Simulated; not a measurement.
# K_Al (−2) in a 80-atom cell of Al2O3 (R-3c)

How does the lattice of Al2O3 (R-3c) respond to K_Al at charge −2, and which states lie at the filling edge? The model is a cell of 80 host atoms with 1 Al taken out and 1 K put in.

Calculated with an electronic-structure code; plane-wave PAW DFT, PBEsol; relaxation and single points of a defect supercell at fixed charge in a uniform background.

## 1. Set-up

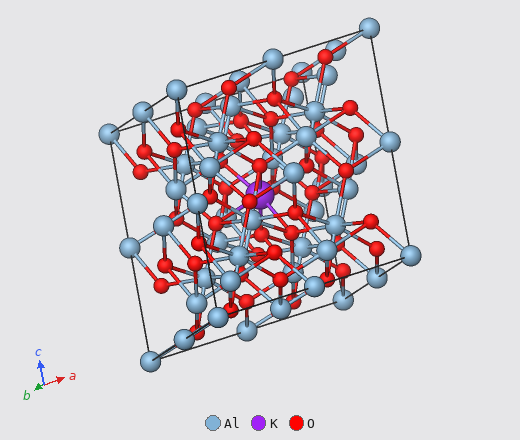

The cell as given, slightly off an axis (aluminium light blue, potassium purple, oxygen red). Bonds to atoms that aren't drawn are left out. Some periodic images of atoms are drawn too.

The cell holds 80 atoms: 31 Al, 1 K and 48 O. Its edges and angles: a = 10.278 Å, b = 10.278 Å, c = 10.278 Å, α = 55.3°, β = 55.3°, γ = 55.3°. It derives from Al2O3 (space group R-3c). Nearest the centre at fractional (0.426, 0.426, 0.426): K2 at 0.00 Å, O49 at 1.86 Å, O20 at 1.86 Å, O26 at 1.86 Å, O47 at 1.97 Å, O25 at 1.97 Å, O18 at 1.97 Å, Al1 at 2.66 Å. The cell carries charge −2.

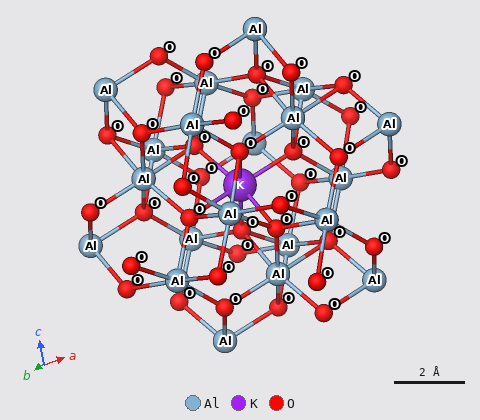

The atoms within 5 Å of the centre.

Structure file:

```xyz
80
Lattice="4.7733 2.7559 8.6752 -4.7733 2.7559 8.6752 0.0000 -5.5117 8.6752" Properties=species:S:1:pos:R:3 pbc="T T T"
Al    0.0000    0.0000    8.4317
K     0.0000    0.0000   11.0876
Al    0.0000    0.0000    1.9253
Al    0.0000    0.0000    4.5811
O     0.9268   -1.3779    5.4220
O     1.6567    0.1137    7.5908
O    -1.6567   -0.1137    5.4220
O     0.7299    1.4916    5.4220
O    -0.7299   -1.4916    7.5908
O    -0.9268    1.3779    7.5908
Al    0.0000   -2.7559   12.7694
Al    0.0000   -2.7559   15.4252
Al    0.0000   -2.7559    6.2629
Al    0.0000   -2.7559    8.9188
O     0.9268   -4.1338    9.7597
O     1.6567   -2.6422   11.9285
O    -1.6567   -2.8696    9.7597
O     0.7299   -1.2642    9.7597
O    -0.7299   -4.2475   11.9285
O    -0.9268   -1.3779   11.9285
Al   -2.3867    1.3779   12.7694
Al   -2.3867    1.3779   15.4252
Al   -2.3867    1.3779    6.2629
Al   -2.3867    1.3779    8.9188
O    -1.4598    0.0000    9.7597
O    -0.7299    1.4916   11.9285
O    -4.0434    1.2642    9.7597
O    -1.6567    2.8696    9.7597
O    -3.1166   -0.1137   11.9285
O    -3.3135    2.7559   11.9285
Al   -2.3867   -1.3779   17.1070
Al   -2.3867   -1.3779   19.7628
Al   -2.3867   -1.3779   10.6005
Al   -2.3867   -1.3779   13.2564
O    -1.4598   -2.7559   14.0973
O    -0.7299   -1.2642   16.2661
O    -4.0434   -1.4916   14.0973
O    -1.6567    0.1137   14.0973
O    -3.1166   -2.8696   16.2661
O    -3.3135    0.0000   16.2661
Al    2.3867    1.3779   12.7694
Al    2.3867    1.3779   15.4252
Al    2.3867    1.3779    6.2629
Al    2.3867    1.3779    8.9188
O     3.3135    0.0000    9.7597
O     4.0434    1.4916   11.9285
O     0.7299    1.2642    9.7597
O     3.1166    2.8696    9.7597
O     1.6567   -0.1137   11.9285
O     1.4598    2.7559   11.9285
Al    2.3867   -1.3779   17.1070
Al    2.3867   -1.3779   19.7628
Al    2.3867   -1.3779   10.6005
Al    2.3867   -1.3779   13.2564
O     3.3135   -2.7559   14.0973
O     4.0434   -1.2642   16.2661
O     0.7299   -1.4916   14.0973
O     3.1166    0.1137   14.0973
O     1.6567   -2.8696   16.2661
O     1.4598    0.0000   16.2661
Al    0.0000    2.7559   17.1070
Al    0.0000    2.7559   19.7628
Al    0.0000    2.7559   10.6005
Al    0.0000    2.7559   13.2564
O     0.9268    1.3779   14.0973
O     1.6567    2.8696   16.2661
O    -1.6567    2.6422   14.0973
O     0.7299    4.2475   14.0973
O    -0.7299    1.2642   16.2661
O    -0.9268    4.1338   16.2661
Al    0.0000    0.0000   21.4446
Al    0.0000    0.0000   24.1004
Al    0.0000    0.0000   14.9382
Al    0.0000    0.0000   17.5940
O     0.9268   -1.3779   18.4349
O     1.6567    0.1137   20.6037
O    -1.6567   -0.1137   18.4349
O     0.7299    1.4916   18.4349
O    -0.7299   -1.4916   20.6037
O    -0.9268    1.3779   20.6037
```

Known beforehand: the electronic dielectric constant, (3.29, 3.29, 3.26), and the static one, (9.66, 9.66, 11.75), from a response run on this crystal (DFPT, PBEsol) at that run's own cell.

The cell's shortest repeat is 9.5 Å.

## 2. Relaxation, PBEsol

Each atom starts 0.05 Å or so off its site in a random direction: a symmetric start keeps its symmetry, and would miss off-centre moves and Jahn–Teller distortions. Forces are taken at one point at (¼, ¼, ¼). The cell holds 2 electrons more than the neutral one, with a uniform background that keeps it neutral on the whole.

The input, qm2.relax/input.yaml:

```yaml
crystal:
  lattice:
    - [2.38665266, 1.37793456, 4.33762254]
    - [-2.38665266, 1.37793456, 4.33762254]
    - [0.0, -2.75586912, 4.33762254]
  atoms:
    - { symbol: Al, position: [0.6479532, 0.6479532, 0.6479532] }
    - { symbol: Al, position: [0.8520468, 0.8520468, 0.8520468] }
    - { symbol: Al, position: [0.1479532, 0.1479532, 0.1479532] }
    - { symbol: Al, position: [0.3520468, 0.3520468, 0.3520468] }
    - { symbol: O, position: [0.44416831, 0.05583169, 0.75] }
    - { symbol: O, position: [0.94416831, 0.25, 0.55583169] }
    - { symbol: O, position: [0.05583169, 0.75, 0.44416831] }
    - { symbol: O, position: [0.75, 0.44416831, 0.05583169] }
    - { symbol: O, position: [0.25, 0.55583169, 0.94416831] }
    - { symbol: O, position: [0.55583169, 0.94416831, 0.25] }
  supercell: [2, 2, 2]
  defects: [{ substitution: { at: 1, symbol: K } }]
total_charge: -2
basis:
  ecutwfc: 420
  xc_grid: 2
hamiltonian:
  xc: pbesol
  pseudopotentials: { kind: paw, paw: { folder: soft_1 }, xc_functional: pbe }
kpoints:
  mp_grid: { grid: [1, 1, 1], shift: [0.25, 0.25, 0.25] }
scf:
  occupations: { method: fixed }
  max_iter: 60
output:
  forces: true
  charged_corrections: { epsilon: [3.29, 3.29, 3.26], static_epsilon: [9.66, 9.66, 11.75] }
relax:
  f_tol: 0.02
  max_steps: 80
  random_displacement: { amplitude: 0.05, seed: 8383 }
checkpoint:
  write: "../qm2.relax.run"
  compress: false
  write_wavefunctions: true
  write_every: 100000
```

Command:

```
$ dft run input.yaml --threads 4 --pin off --max-ram 7536MiB --backend cpu --events-out ev --progress --plain --runs-dir out
```

Numbers of over 12 decimals in the logs are rounded to 6 here.

What it wrote:

```text
[... repeated set-up lines and file paths are left out, and long positions are rounded to six places ...]
Engine: dft, aarch64-unknown-linux-gnu
Pseudopotentials: kind: paw
Pseudopotential: Al, paw, valence charge 3, recommended cutoff 420 eV (normal), soft_1/Al.paw
Pseudopotential: K, paw, valence charge 9, recommended cutoff 420 eV (normal), soft_1/K.paw
Pseudopotential: O, paw, valence charge 6, recommended cutoff 420 eV (normal), soft_1/O.paw
Functional definition: PBEsol
  exchange = pbesol_x
  correlation = pbesol_c
Crystal: 80 atoms, lattice volume = 684.717 Å³
Basis set: ecut = 420 eV, 13355 PW (Γ), exchange–correlation on 144×144×144 points (8 copies of the dense FFT grid, shifted against one another)
Bands: 276, of which v1, the nominal top of the filled ones, is band 196 counted from 1 (195 counted from 0)
Symmetry: 1 space group operations
k-points: 1
Non-local potential: Al, projectors of the file, l = 0: 2, l = 1: 2, l = 2: 1
Non-local potential: K, projectors of the file, l = 0: 3, l = 1: 2, l = 2: 2
Non-local potential: O, projectors of the file, l = 0: 2, l = 1: 2, l = 2: 1
PAW form: soft (Blöchl's): semilocal exchange-correlation on the pseudo side does not see the compensation charge
PAW frozen core: Al, regenerated for the run's functional, and the local potential with it (the file was generated under x = pbe(κ = 0.804, μ = 0.219515), c = pbe(β = 0.066725))
PAW frozen core: K, regenerated for the run's functional, and the local potential with it (the file was generated under x = pbe(κ = 0.804, μ = 0.219515), c = pbe(β = 0.066725))
PAW frozen core: O, regenerated for the run's functional, and the local potential with it (the file was generated under x = pbe(κ = 0.804, μ = 0.219515), c = pbe(β = 0.066725))
PAW one-centre angular grid: Al, 110 points (default); XC on 64 Gauss nodes
PAW one-centre angular grid: K, 110 points (default); XC on 64 Gauss nodes
PAW one-centre angular grid: O, 110 points (default); XC on 64 Gauss nodes
Initial density: superposition of atomic densities (chi_scale 0.1, normalization cell, long waves kept (reshape's long-wave potential 0.20 eV rms))
Initial wavefunctions: pseudopotential atomic-orbital guess
Functional: x = pbesol(κ = 0.804, μ = 0.123457), c = pbesol(β = 0.046)
SCF iter   1: F=—  HF=-44814.897751 eV  |F-HF|=—  |Δ(HF+E_count)|=         —  Δρ=1.12e-1  dr2=1.07e2  ethr=3.10e-3  ⟨swp⟩=5.0  Hψ=1126  notcnv=0  defer=78
preconditioner: auto → Resta (q_TF=auto, 2.486 Å⁻¹)  ε∞=3.4  [insulator: Δε(μ)=6.821 eV  Ē_g=18.275 eV  n_scr=174 (ndim 8)  ℏωp=28.0 eV  f_vac=0.000  ε∞_Penn≈3.4]
SCF iter   2: F=—  HF=-44786.364073 eV  |F-HF|=—  |Δ(HF+E_count)|=    2.85e1  Δρ=4.28e-2  dr2=1.23e1  ethr=3.10e-3  ⟨swp⟩=3.0  Hψ=487  notcnv=0  defer=78
SCF iter   3: F=—  HF=-44782.945369 eV  |F-HF|=—  |Δ(HF+E_count)|=    3.42e0  Δρ=1.85e-2  dr2=2.13e0  ethr=3.10e-3  ⟨swp⟩=2.0  Hψ=484  notcnv=0  defer=77
SCF iter   4: F=—  HF=-44782.415159 eV  |F-HF|=—  |Δ(HF+E_count)|=   5.30e-1  Δρ=3.64e-3  dr2=6.10e-2  ethr=5.45e-4  ⟨swp⟩=3.0  Hψ=482  notcnv=0  defer=78
SCF iter   5: F=—  HF=-44782.416260 eV  |F-HF|=—  |Δ(HF+E_count)|=   1.10e-3  Δρ=1.47e-3  dr2=1.06e-2  ethr=1.56e-5  ⟨swp⟩=3.0  Hψ=483  notcnv=0  defer=78
SCF iter   6: F=—  HF=-44782.414605 eV  |F-HF|=—  |Δ(HF+E_count)|=   1.65e-3  Δρ=4.55e-4  dr2=1.10e-3  ethr=2.69e-6  ⟨swp⟩=2.0  Hψ=373  notcnv=0  defer=78
SCF iter   7: F=—  HF=-44782.415199 eV  |F-HF|=—  |Δ(HF+E_count)|=   5.95e-4  Δρ=1.31e-4  dr2=9.89e-5  ethr=2.80e-7  ⟨swp⟩=2.0  Hψ=427  notcnv=0  defer=78
SCF iter   8: F=—  HF=-44782.415212 eV  |F-HF|=—  |Δ(HF+E_count)|=   1.30e-5  Δρ=6.03e-5  dr2=2.08e-5  ethr=2.55e-9  ⟨swp⟩=5.0  Hψ=835  notcnv=0
SCF iter   9: F=-44782.415210 eV  HF=-44782.415210 eV  |F-HF|=9.18e-8  |Δ(HF+E_count)|=   2.01e-6  Δρ=1.18e-5  dr2=8.53e-7  ethr=2.55e-9  ⟨swp⟩=5.0  Hψ=699  notcnv=0
SCF 1 converged in 9 iterations: F = -44782.415210 eV  dr2 = 8.53e-7
  greatest PAW one-centre occupation: 0.992 electrons in one spin orbital (limit 2), on the K atom at site 1 (counted from 0), in its partial waves of l = 0
relax step   1: F+E_penalty+E_count = -44782.41521040 eV  Δ(F+E_penalty+E_count) = +0.000e0 eV  max|allowed force component| = 1.134e1 eV/Å  Δτ_max = 0.0000 Å  (9 SCF iters, dr2 threshold 1.00e-5 eV, accepted)
[... the SCF cycles and remarks between the steps are left out from here to the last step ...]
relax step   2: F+E_penalty+E_count = -44790.82918747 eV  Δ(F+E_penalty+E_count) = -8.414e0 eV  max|allowed force component| = 4.868e0 eV/Å  Δτ_max = 0.1956 Å  (6 SCF iters, dr2 threshold 1.00e-4 eV, accepted)
relax step   3: F+E_penalty+E_count = -44793.98265552 eV  Δ(F+E_penalty+E_count) = -3.153e0 eV  max|allowed force component| = 1.159e0 eV/Å  Δτ_max = 0.1952 Å  (6 SCF iters, dr2 threshold 1.00e-4 eV, accepted)
relax step   4: F+E_penalty+E_count = -44794.36430384 eV  Δ(F+E_penalty+E_count) = -3.816e-1 eV  max|allowed force component| = 6.274e-1 eV/Å  Δτ_max = 0.2000 Å  (6 SCF iters, dr2 threshold 8.40e-5 eV, accepted)
relax step   5: F+E_penalty+E_count = -44794.47360822 eV  Δ(F+E_penalty+E_count) = -1.093e-1 eV  max|allowed force component| = 1.080e-1 eV/Å  Δτ_max = 0.1019 Å  (5 SCF iters, dr2 threshold 2.46e-5 eV, accepted)
relax step   6: F+E_penalty+E_count = -44794.47649422 eV  Δ(F+E_penalty+E_count) = -2.886e-3 eV  max|allowed force component| = 2.305e-2 eV/Å  Δτ_max = 0.0166 Å  (5 SCF iters, dr2 threshold 7.29e-7 eV, accepted)
SCF iter   1: F=—  HF=-44794.476215 eV  |F-HF|=—  |Δ(HF+E_count)|=         —  Δρ=1.43e-4  dr2=1.56e-4  ethr=5.91e-7  ⟨swp⟩=4.0  Hψ=541  notcnv=0  defer=78
SCF iter   2: F=—  HF=-44794.476164 eV  |F-HF|=—  |Δ(HF+E_count)|=   5.11e-5  Δρ=6.23e-5  dr2=2.92e-5  ethr=3.98e-8  ⟨swp⟩=2.0  Hψ=480  notcnv=0  defer=74
SCF iter   3: F=—  HF=-44794.476654 eV  |F-HF|=—  |Δ(HF+E_count)|=   4.89e-4  Δρ=2.01e-5  dr2=2.23e-6  ethr=7.46e-9  ⟨swp⟩=2.0  Hψ=398  notcnv=0  defer=74
SCF iter   4: F=—  HF=-44794.476653 eV  |F-HF|=—  |Δ(HF+E_count)|=   4.59e-7  Δρ=6.81e-6  dr2=2.55e-7  ethr=5.68e-10  ⟨swp⟩=2.0  Hψ=398  notcnv=0  defer=74
SCF iter   5: F=-44794.476653 eV  HF=-44794.476653 eV  |F-HF|=2.18e-10  |Δ(HF+E_count)|=   3.80e-8  Δρ=1.51e-6  dr2=1.22e-8  ethr=2.55e-11  ⟨swp⟩=4.0  Hψ=817  notcnv=0
SCF 7 converged in 5 iterations: F = -44794.476653 eV  dr2 = 1.22e-8
relax step   7: F+E_penalty+E_count = -44794.47665307 eV  Δ(F+E_penalty+E_count) = -1.589e-4 eV  max|allowed force component| = 2.042e-3 eV/Å  Δτ_max = 0.0031 Å  (5 SCF iters, accepted)
NSCF: frozen V_eff on 1 k-points
the band table was solved once a step of the walk had ended and its energy, with any forces and stress, was formed, with the checks that follow a solve (1407 applications of the Hamiltonian). They found nothing against the state; [...]
SCF converged after 5 iterations
Free energy (F): -44794.476653 eV
Harris-Foulkes:  -44794.476653 eV  (|F-HF|=2.18e-10)
Internal energy: -44794.476653 eV  (E = F + TS)
E sigma→0 (E₀):  -44794.476653 eV
Fermi energy:    8.745280 eV
--- Per-component energies (eV) ---
  E_band       = 466.624673
  E_kinetic    = 9383.529417
  E_local      = -16006.298640  (includes V_loc(G=0)·N_el)
  E_nonlocal   = 2845.496999
  E_hartree    = 6045.680214
  E_xc         = -4802.944120
  E_vxc        = -5583.723705  (∫ρ·V_xc dr)
  E_paw        = -22494.155897  (= ΣΔE_a)
  E_vpaw       = -2263.777196  (= ΣTr[D̂ρ^β])
  E_aug_tail   = 0.038156  (compensation charges beyond the density's cutoff)
  E_ewald      = -19768.217799
  E_core_change = 2.395016  (= ΣΔE_core)
  E_smearing   = -0.000000  (= −TS)
  E_closure    = 0.000000  (closes the sum)
  E_deformation_potential = -37.552466  (in the stress; not in F)
  Σ components = -44794.476653   (vs F -44794.476653, Δ=0.00e0)
--- Forces (eV/Å), atoms counted from 1 ---
  atom   1  Al     0.00004122    -0.00003822     0.00135503
  atom   2  K     -0.00015687    -0.00015369    -0.00072825
  [... 15 atoms left out ...]
  atom  18  O     -0.00019707    -0.00093881    -0.00121849
  [... 1 atom left out ...]
  atom  20  O     -0.00142003     0.00008002    -0.00062467
  [... 4 atoms left out ...]
  atom  25  O     -0.00068051     0.00066780    -0.00143504
  atom  26  O      0.00083466     0.00093032    -0.00058622
  [... 20 atoms left out ...]
  atom  47  O      0.00090285     0.00031074    -0.00127031
  [... 1 atom left out ...]
  atom  49  O      0.00051351    -0.00117860    -0.00051021
  [... 3 atoms left out ...]
  atom  53  Al     0.00100015     0.00043561     0.00116090
  [... 9 atoms left out ...]
  atom  63  Al    -0.00062580     0.00051401     0.00108405
  [... 17 atoms left out ...]
  max |Σ_I F_I| component: 4.16e-5 eV/Å
--- Charged-cell corrections in eV (Makov–Payne, q = -2.000 e, ε = [9.660, 9.660, 11.750]) ---
  F (periodic)     = -44794.476653  (uncorrected; the corrections below are reported, never added to it)
  E_corr1          = +0.915199  (monopole, q²α_M/2ε̄L, of the cell on which ε is isotropic)
  F Makov-Payne    = -44793.561454  (F + E_corr1; no measured alignment; for a localised charge, not one spread in a band: unchecked)
  no potential alignment in this run, which stands beside a crystal: run the host's input off dft write-host-input, and read the two finished runs by dft place-levels (neither reads a slab, a wire or a sheet, whose cell leaves a vacuum)
--- Band table (eV) ---
  k-point 0: bands = ["-17.4915", "-11.5359", "-11.0171", "-10.6327", [... 268 left out ...] "20.6334", "20.6850", "20.7143", "20.7203"]
--- Relaxed structure (7 steps of the walk, 7 accepted, 0 SCFs on fresh bases) ---
  F+E_penalty+E_count = -44794.47665307 eV   max|allowed force component| = 2.042e-3 eV/Å
  atoms:
    - { symbol: Al, position: [0.329928, 0.330398, 0.330049] }
    - { symbol: K, position: [0.444080, 0.444542, 0.444191] }
    [... 15 atoms left out ...]
    - { symbol: O, position: [0.376678, 0.203919, 0.531417] }
    [... 1 atom left out ...]
    - { symbol: O, position: [0.231934, 0.473881, 0.672996] }
    [... 4 atoms left out ...]
    - { symbol: O, position: [0.203451, 0.531766, 0.376801] }
    - { symbol: O, position: [0.473410, 0.673352, 0.232048] }
    [... 20 atoms left out ...]
    - { symbol: O, position: [0.531296, 0.377149, 0.203570] }
    [... 1 atom left out ...]
    - { symbol: O, position: [0.672881, 0.232393, 0.473534] }
    [... 3 atoms left out ...]
    - { symbol: Al, position: [0.574723, 0.075873, 0.569925] }
    [... 9 atoms left out ...]
    - { symbol: Al, position: [0.569801, 0.575197, 0.075524] }
    [... 17 atoms left out ...]
```

Run time: 71 s. Hardware: 4 threads of Arm Neoverse V1, shared host; peak memory 1.4 GiB; 4.3 min of CPU time.

The steps of the relaxation:

```
step  energy less that of the first step (eV)  largest force component (eV/Å)
   1                                   0.0000                         11.3373
   2                                  -8.4140                          4.8679
   3                                 -11.5674                          1.1593
   4                                 -11.9491                          0.6274
   5                                 -12.0584                          0.1080
   6                                 -12.0613                          0.0230
   7                                 -12.0614                          0.0020
```

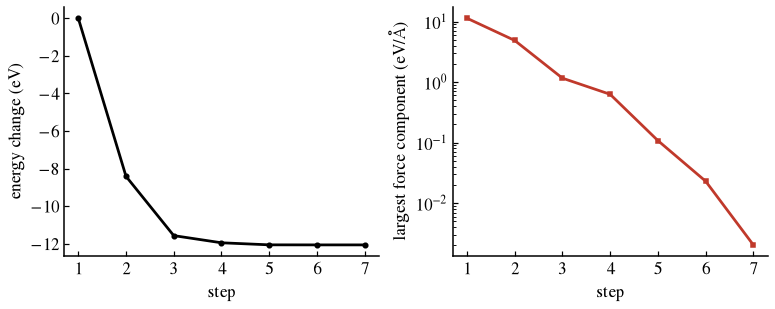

Energy and largest force along the relaxation.

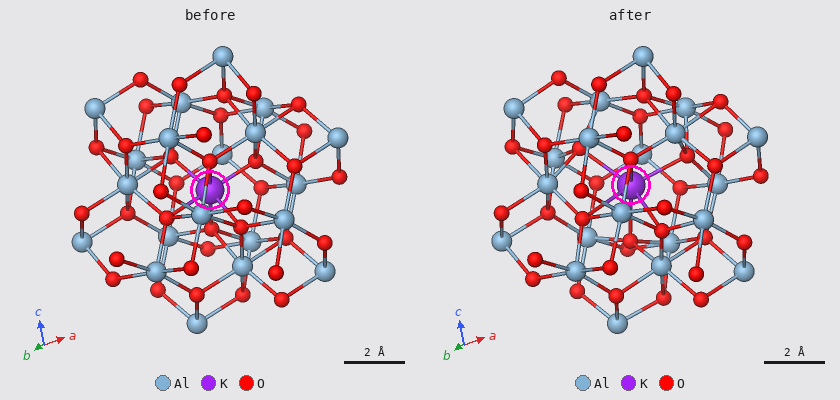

Before and after: the atoms that start within 5 Å of the centre. K2, which moves most, is ringed if it is among them.

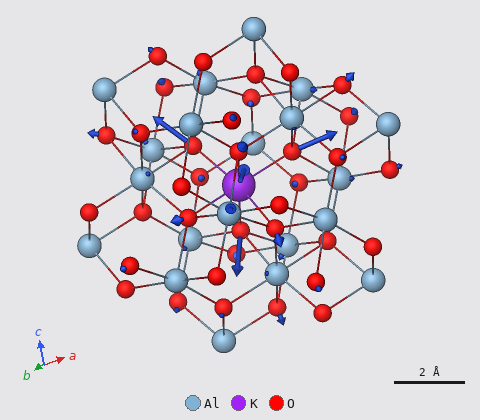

Displacements in the relaxation from the typed sites near the centre, exaggerated, the mean shift taken out; the longest in the cell stands for 0.47 Å.

The atoms that moved most (Å, from the sites as typed, ahead of the random displacement, the mean shift of all atoms taken out):

```
atom      dx      dy      dz  length
  K2   0.000   0.000   0.471   0.471
 O49   0.448  -0.002   0.029   0.449
 O26  -0.222   0.389   0.029   0.449
 O20  -0.226  -0.387   0.029   0.449
 O47   0.008   0.117  -0.117   0.165
 O18   0.097  -0.065  -0.117   0.165
 O25  -0.105  -0.051  -0.117   0.165
 Al1   0.000   0.000   0.156   0.156
```

The largest force component ends at 0.0020 eV/Å, within the tolerance of 0.02 eV/Å. The energy fell by 12.06 eV, counted from the randomly displaced start.

Neighbours of K2 at the end:

```
atom  distance (Å)
 O49         2.145
 O26         2.145
 O20         2.145
 O47         2.474
 O25         2.474
 O18         2.474
Al63         2.907
Al53         2.907
Al33         2.907
```

(Continued in part 2 of 2.)

[Logs are printed without paths, hosts, clocks, repeated set-up lines and the standing remarks that a program may print on its own settings, such as how far it seeks lower states.]

[Hosts, paths, dates, database ids (printed as entryN), source tags and the programs' standing remarks are cut or masked in the printed files.]

[A defect's name tells the site on which it was built; relaxed atoms can leave that site.]

[For some hosts the program warned that the k-mesh of the response run may be too coarse for force constants and the static dielectric constant; such warnings are not shown here.]
